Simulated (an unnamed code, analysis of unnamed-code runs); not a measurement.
# Does Mg_In go to the (100) surface of InS?, part 2 of 2

How does the energy of Mg_In change with depth under the (100) face of InS? Model: a cell of 48 host atoms with 1 In taken out and 1 Mg put in, a symmetric slab with vacuum.

unnamed code; plane-wave PAW DFT, PBEsol; a slab with vacuum, neutral defects.

So far. Step 2 (The clean slab): On a dense mesh the slab's energy differs by 59 meV an atom, so the supercells take one more k-point along each vector. Step 3 (Does the supercell reconstruct?): Atoms end at most 0.18 Å from the small cell's positions, with the small cell's period kept: the change of k-points moves them, and the defects are built on these positions.

## Step 4: The defect, layer by layer

Level of this step: plane-wave PAW DFT, PBEsol, periodic cell with vacuum; relaxation of a neutral defect in a slab; PAW set soft_1 (unnamed code).

Each layer's defect is relaxed from random displacements. Layer 1 is shown in full.

File layer1_M1.relax/input.yaml:

```yaml
crystal:
  lattice:
    - [9.413942, 0.0, 0.0]
    - [0.0, 10.651148, 0.0]
    - [0.0, 0.0, 23.0]
  atoms:
    - { symbol: In, position: [0.25953506, 0.37025631, 0.31187733] }
    - { symbol: In, position: [0.23994226, 0.62970913, 0.31194874] }
    - { symbol: In, position: [0.06559993, 0.11622743, 0.36437722] }
    - { symbol: In, position: [0.43309918, 0.88411621, 0.36448654] }
    - { symbol: In, position: [0.31773669, 0.38141483, 0.46435005] }
    - { symbol: In, position: [0.18162373, 0.6186511, 0.46432053] }
    - { symbol: In, position: [0.06764567, 0.11855099, 0.53553832] }
    - { symbol: In, position: [0.43151282, 0.88160385, 0.53562184] }
    - { symbol: In, position: [0.31541057, 0.3837585, 0.6355455] }
    - { symbol: In, position: [0.1840737, 0.61632992, 0.63555456] }
    - { symbol: In, position: [0.00965191, 0.12971147, 0.68791751] }
    - { symbol: Mg, position: [0.49029557, 0.87037988, 0.68794583] }
    - { symbol: S, position: [0.22418721, 0.15967598, 0.28075234] }
    - { symbol: S, position: [0.27505248, 0.84031299, 0.28074604] }
    - { symbol: S, position: [0.48663173, 0.34566792, 0.37488943] }
    - { symbol: S, position: [0.01284787, 0.65423057, 0.37487927] }
    - { symbol: S, position: [0.23759018, 0.15497531, 0.45321572] }
    - { symbol: S, position: [0.26136072, 0.8452582, 0.45334576] }
    - { symbol: S, position: [0.48770107, 0.34513722, 0.54669834] }
    - { symbol: S, position: [0.01184333, 0.65491563, 0.54673392] }
    - { symbol: S, position: [0.23664681, 0.15411746, 0.62492164] }
    - { symbol: S, position: [0.26294353, 0.84595236, 0.62507994] }
    - { symbol: S, position: [0.47334894, 0.34017952, 0.71935624] }
    - { symbol: S, position: [0.02574731, 0.65981464, 0.71927402] }
    - { symbol: In, position: [0.75899016, 0.37043473, 0.3119633] }
    - { symbol: In, position: [0.73949061, 0.62991597, 0.31188416] }
    - { symbol: In, position: [0.56593893, 0.11601617, 0.36449218] }
    - { symbol: In, position: [0.93369844, 0.88384332, 0.36448531] }
    - { symbol: In, position: [0.81764401, 0.38143591, 0.46419279] }
    - { symbol: In, position: [0.68138409, 0.61861898, 0.46422249] }
    - { symbol: In, position: [0.56786532, 0.11871809, 0.53570271] }
    - { symbol: In, position: [0.93159067, 0.88127537, 0.53565888] }
    - { symbol: In, position: [0.81641223, 0.38414861, 0.63529882] }
    - { symbol: In, position: [0.68303232, 0.61586362, 0.63535922] }
    - { symbol: In, position: [0.50949272, 0.1298505, 0.68809151] }
    - { symbol: In, position: [0.98986377, 0.87024035, 0.68807358] }
    - { symbol: S, position: [0.72405701, 0.15981641, 0.28076078] }
    - { symbol: S, position: [0.77503468, 0.84052212, 0.28086488] }
    - { symbol: S, position: [0.98640907, 0.34582774, 0.37474764] }
    - { symbol: S, position: [0.5123685, 0.65444676, 0.37484397] }
    - { symbol: S, position: [0.73782078, 0.15486184, 0.45332832] }
    - { symbol: S, position: [0.76166573, 0.84504901, 0.45329455] }
    - { symbol: S, position: [0.98785682, 0.34517521, 0.54646504] }
    - { symbol: S, position: [0.51136931, 0.65496973, 0.54652432] }
    - { symbol: S, position: [0.73663917, 0.15455093, 0.62515303] }
    - { symbol: S, position: [0.76267001, 0.84550311, 0.62513696] }
    - { symbol: S, position: [0.97508381, 0.34058564, 0.71887057] }
    - { symbol: S, position: [0.52464437, 0.65957535, 0.71900824] }
basis:
  ecutwfc: 420
  xc_grid: 2
hamiltonian:
  xc: pbesol
  pseudopotentials: { kind: paw, paw: { folder: soft_1 }, xc_functional: pbe }
kpoints:
  mp_grid: { grid: [2, 2, 1] }
magnetization:
  spin_polarized: true
  initial_magnetization: 1
  spin_locking: { lock_magnetization: hard }
scf:
  occupations: { method: fermi_dirac, width: 0.01 }
  max_iter: 100
output:
  forces: true
relax:
  f_tol: 0.03
  max_steps: 90
  random_displacement: { amplitude: 0.05, seed: 2433 }
```

Run with:

```console
> dft run input.yaml --threads 32 --pin off --max-ram 84787MiB --backend cuda --events-out ev --progress --plain --runs-dir out --max-vram 78GiB
```

The program printed:

```text
[...]
Crystal: 48 atoms, lattice volume = 2306.194 Å³
Basis set: ecut = 420 eV, 45061 PW (Γ), exchange–correlation on 128×144×320 points (8 copies of the dense FFT grid, shifted against one another)
Bands: 275, of which v1, the nominal top of the filled ones, is band 227 counted from 1 (226 counted from 0)
[...]
spin=Collinear: LDOS preconditioning applied to the charge; magnetization (m = ρ↑ − ρ↓) channel mixes plain (no charge-response kernel on spin).
SCF iter   3: F=—  HF=-150253.201194 eV  |F-HF|=—  |Δ(HF+E_count)|=    1.99e0  Δρ=5.94e-3 (↑3.61e-3 ↓5.94e-3)  dr2=3.89e0  dr2_m=8.90e-2  M=1.000 μB ∫|m|=1.055 μB  β_m=0.60  ethr=2.13e-3  ⟨swp⟩=3.2  H [...]
[...]
SCF iter  18: F=-150252.829959 eV  HF=-150252.829963 eV  |F-HF|=3.99e-6  |Δ(HF+E_count)|=   2.75e-7  Δρ=4.57e-6 (↑4.17e-6 ↓4.57e-6)  dr2=4.89e-6  dr2_m=9.45e-8  M=1.000 μB ∫|m|=1.055 μB  ethr=2.14e-9  [...]
SCF 1 converged in 18 iterations: F = -150252.829959 eV  dr2 = 4.89e-6
[...]
relax step   1: F+E_penalty+E_count = -150252.82995940 eV  Δ(F+E_penalty+E_count) = +0.000e0 eV  max|allowed force component| = 7.144e-1 eV/Å  Δτ_max = 0.0000 Å  (18 SCF iters, dr2 threshold 2.25e-5 e [...]
[...]
relax step   7: F+E_penalty+E_count = -150253.34444276 eV  Δ(F+E_penalty+E_count) = -3.616e-3 eV  max|allowed force component| = 1.878e-2 eV/Å  Δτ_max = 0.0670 Å  (9 SCF iters, accepted)
[...]
--- Relaxed structure (7 steps of the walk, 6 accepted, 0 SCFs on fresh bases) ---
[...]
```

The job ended after 14 s (1 × NVIDIA GB200 with 32 threads of Arm Neoverse V2, shared host; peak memory 1.6 GiB).

Step by step:

```
step  energy less that of the first step (eV)  largest force component (eV/Å)
   1                                   0.0000                          0.7144
   2                                  -0.3995                          0.4047
   3                                  -0.4873                          0.1369
   4                                  -0.5032                          0.1114
   5                                  -0.5109                          0.0393
   6                                  -0.5053                          0.0697
   7                                  -0.5145                          0.0188
```

Relaxation step 6 was tried and not accepted.

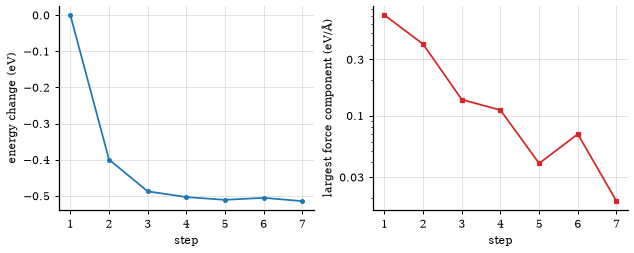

Energy and largest force along the relaxation.

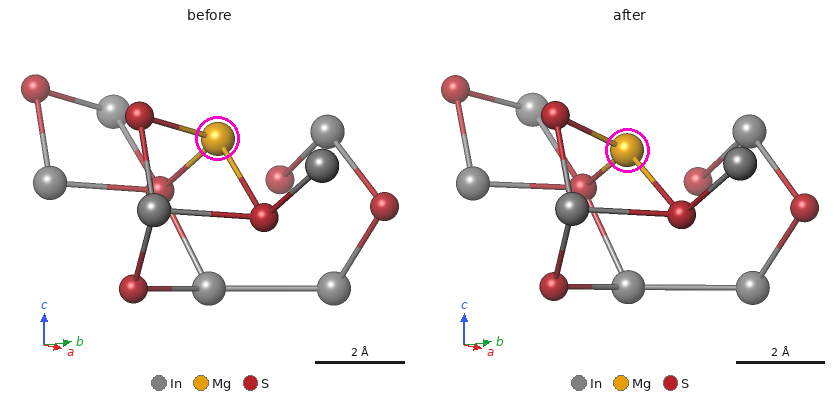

Before and after: the atoms that start within 5 Å of the centre. Mg12, which moves most, is ringed if it is among them.

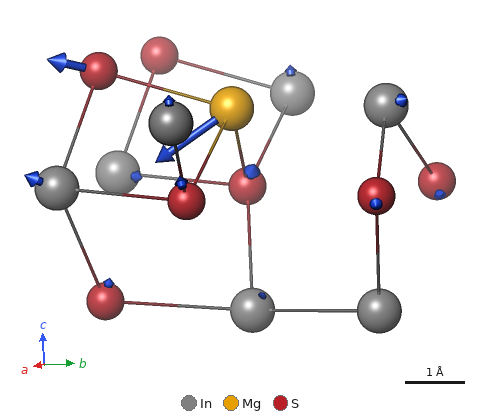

Displacements in the relaxation from the typed sites near the centre, exaggerated, the mean shift taken out; the longest in the cell stands for 0.40 Å.

The atoms that moved most (Å, from the sites as typed, ahead of the random displacement, the mean shift of all atoms taken out):

```
atom      dx      dy      dz  length
Mg12   0.092  -0.317  -0.216   0.395
 S48   0.128  -0.175   0.057   0.224
In33   0.128  -0.007  -0.065   0.144
 S23  -0.053   0.101  -0.007   0.114
In34   0.064  -0.077   0.042   0.108
 S22   0.069   0.039   0.068   0.105
 S43   0.049   0.014  -0.078   0.093
 In9  -0.076   0.009  -0.019   0.079
```

Neighbours of Mg12 at the end:

```
atom  distance (Å)
 S48         2.351
 S22         2.457
 S46         2.706
In35         3.152
In34         3.193
 In8         3.364
 S44         3.579
In10         3.892
```

All relaxations:

```
layer  depth (Å)  moment (μB)    outcome  structures computed  largest displacement from the input (Å)   time
    1       0.72            1  converged                    7                                     0.40   14 s
    2       1.93            1  converged                   21                                     1.35   31 s
    3       4.23            1  converged                    6                                     0.36  9.2 s
```

The relaxation ends 11 meV an atom lower than the displaced start, with a largest force component of 0.019 eV/Å.

## Step 5: Energies and states

Single points on the relaxed structures give the energies, all at one sampling, and show where the defect's states lie.

File layer2_M1.point.pbesol/input.yaml:

```yaml
crystal:
  lattice:
    - [9.413942, 0.0, 0.0]
    - [0.0, 10.651148, 0.0]
    - [0.0, 0.0, 23.0]
  atoms:
    - { symbol: In, position: [0.26875516, 0.36674629, 0.31126219] }
    - { symbol: In, position: [0.25321155, 0.62650021, 0.30961838] }
[... 21 atom lines left out ...]
    - { symbol: S, position: [-0.03346538, 0.65966762, 0.70078235] }
[... 8 atom lines left out ...]
    - { symbol: In, position: [0.71516037, 0.38712551, 0.6770725] }
    - { symbol: Mg, position: [0.73233341, 0.66247778, 0.6366674] }
[... 9 atom lines left out ...]
    - { symbol: S, position: [0.53859086, 0.65328686, 0.55295822] }
[... 1 atom line left out ...]
    - { symbol: S, position: [0.76404587, 0.88233405, 0.61361268] }
[... 1 atom line left out ...]
    - { symbol: S, position: [0.56319957, 0.65562053, 0.71780585] }
basis:
  ecutwfc: 420
  xc_grid: 2
hamiltonian:
  xc: pbesol
  pseudopotentials: { kind: paw, paw: { folder: soft_1 }, xc_functional: pbe }
kpoints:
  mp_grid: { grid: [2, 2, 1] }
magnetization:
  spin_polarized: true
  initial_magnetization: 1
  spin_locking: { lock_magnetization: hard }
scf:
  occupations: { method: fermi_dirac, width: 0.01 }
  max_iter: 80
output:
  forces: true
  eigenvalues: true
  eigenstates: { localisation: true }
  populations: true
  write_density: true
  write_potential: true
  volumetric_format: npy
checkpoint:
  write: "../layer2_M1.point.pbesol.run"
  compress: false
  write_wavefunctions: false
  write_every: 100000
```

The program printed:

```text
[...]
Crystal: 48 atoms, lattice volume = 2306.194 Å³
Basis set: ecut = 420 eV, 45061 PW (Γ), exchange–correlation on 128×144×320 points (8 copies of the dense FFT grid, shifted against one another)
Bands: 275, of which v1, the nominal top of the filled ones, is band 227 counted from 1 (226 counted from 0)
[...]
spin=Collinear: Resta preconditioning applied to the charge; magnetization (m = ρ↑ − ρ↓) channel mixes plain (no charge-response kernel on spin).
SCF iter   2: F=—  HF=-150256.071177 eV  |F-HF|=—  |Δ(HF+E_count)|=    8.90e0  Δρ=8.25e-3 (↑8.20e-3 ↓8.25e-3)  dr2=1.02e1  dr2_m=2.31e-2  M=1.000 μB ∫|m|=1.024 μB  β_m=0.45  ethr=3.10e-3  ⟨swp⟩=3.0  H [...]
[...]
SCF iter   4: F=—  HF=-150253.617994 eV  |F-HF|=—  |Δ(HF+E_count)|=   1.47e-3  Δρ=1.28e-3 (↑1.24e-3 ↓1.28e-3)  dr2=3.16e-1  dr2_m=7.69e-4  M=1.000 μB ∫|m|=1.046 μB  β_m=0.58  ethr=1.84e-4  ⟨swp⟩=4.0   [...]
SCF iter   5: F=—  HF=-150253.595567 eV  |F-HF|=—  |Δ(HF+E_count)|=   2.24e-2  Δρ=3.02e-4 (↑2.93e-4 ↓3.02e-4)  dr2=2.12e-2  dr2_m=7.16e-5  M=1.000 μB ∫|m|=1.053 μB  β_m=0.59  ethr=6.98e-5  ⟨swp⟩=4.1   [...]
[...]
SCF 1 converged in 12 iterations: F = -150253.598186 eV  dr2 = 4.81e-8
[...]
SCF converged after 12 iterations
[...]
--- Löwdin populations: 48 sites ---
[...]
spilling = 0.003862 (of n_electrons = 453.000000)
[...]
```

Wall time 4.7 s (1 × NVIDIA GB200 with 32 threads); peak memory 3.4 GiB.

States next to the filling edge at the first k-point, on the run's own zero (eigenstates.tsv). The participation number counts the atoms that a state is spread over, of 48; bands count from 0.

```
spin  band  energy (eV)  occupation  participation  largest share on  share
down   220        0.170        1.00            6.7               S13   0.27
down   221        0.206        1.00           11.6               S38   0.21
down   222        0.210        1.00           10.4               S38   0.20
down   223        0.262        1.00           19.3               S13   0.14
down   224        0.283        1.00           13.0               S37   0.21
down   225        0.374        1.00           23.4               S48   0.10
down   226        1.411        0.00            9.2              In33   0.26
down   227        1.974        0.00           27.5              In35   0.07
down   228        2.068        0.00           31.7              In36   0.06
down   229        2.487        0.00           26.1              In26   0.09
down   230        2.531        0.00           27.8              In12   0.07
  up   221        0.189        1.00           15.0               S43   0.14
  up   222        0.204        1.00            6.0               S38   0.36
  up   223        0.256        1.00           17.5               S13   0.17
  up   224        0.279        1.00           12.1               S37   0.22
  up   225        0.363        1.00           23.4               S14   0.09
  up   226        0.998        1.00            8.7              In33   0.26
  up   227        1.928        0.00           24.9              In35   0.09
  up   228        2.052        0.00           31.4              In36   0.06
  up   229        2.467        0.00           24.9              In26   0.10
  up   230        2.515        0.00           29.0              In25   0.07
  up   231        2.748        0.00           29.2               In8   0.08
```

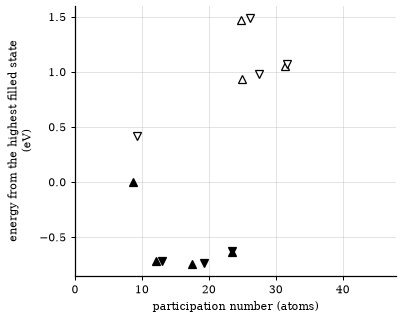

States next to the filling edge at the first k-point: energy against spread. Filled marks are occupied, open marks empty; triangles up and down are the spins.

Under PBEsol, periodic cell with vacuum at the first k-point of a 2×2×1 Γ-centred mesh, the highest filled state is spin up, spread over 9 of 48 atoms, and the lowest empty one, 0.41 eV above it, is spin down, spread over 9 of 48 atoms.

The largest moments in the atoms' spheres: In33 0.11, S47 0.08, S45 0.06, S23 0.05, S48 0.03, S24 0.02 μB.

Against the clean slab and In (body-centred tetragonal) and Mg (hcp):

```
layer  depth (Å)  total moment (μB)  formation energy (eV)  against the deepest layer (eV)
    1       0.72                  1                   0.04                            0.15
    2       1.93                  1                  -0.21                           -0.10
    3       4.23                  1                  -0.11                            0.00
```

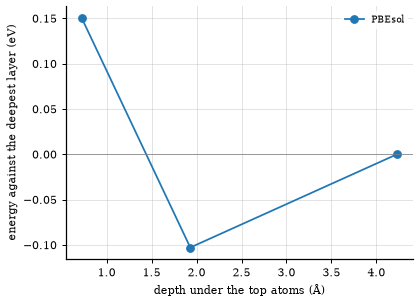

Lowest energy of the defect in each layer, against the deepest one.

## Step 6: Outcome

| Item | Value |
| --- | --- |
| highest less deepest of the layers obtained (PBEsol) | 0.15 eV |
| layer of the lowest energy (PBEsol), structures unlike | 2 |

Under PBEsol Mg_In is 0.15 eV higher in layer 1 than in layer 3, 4.2 Å down. But host atoms moved by over 1.2 Å in layer 2 at 1 μB (1.4 Å): the surface or the defect's shell rebuilt itself there, so the layers are not compared like for like and these differences are no segregation energies. The clean slab's gap at this sampling is 1.47 eV. Limits: neutral states alone; one site a layer, which need not be the same crystallographic site in every layer, at most four layers; one defect on one side of the slab, 9.4 Å from its images and with no dipole correction; the deepest layer of so thin a slab is not yet bulk, and the thickness was not varied; the in-plane lattice is the database's, not relaxed here; no adsorbates, no temperature.

[Logs are printed without paths, hosts, clocks, repeated set-up lines and the standing remarks that a program may print on its own settings, such as how far it seeks lower states.]

[Hosts, paths, dates, database ids (printed as entryN), source tags and the programs' standing remarks are cut or masked in the printed files.]

[Maps of the electrostatic potential energy from the unnamed code leave out the sawtooth potential of an applied field or a dipole correction, so their vacuum need not be flat.]
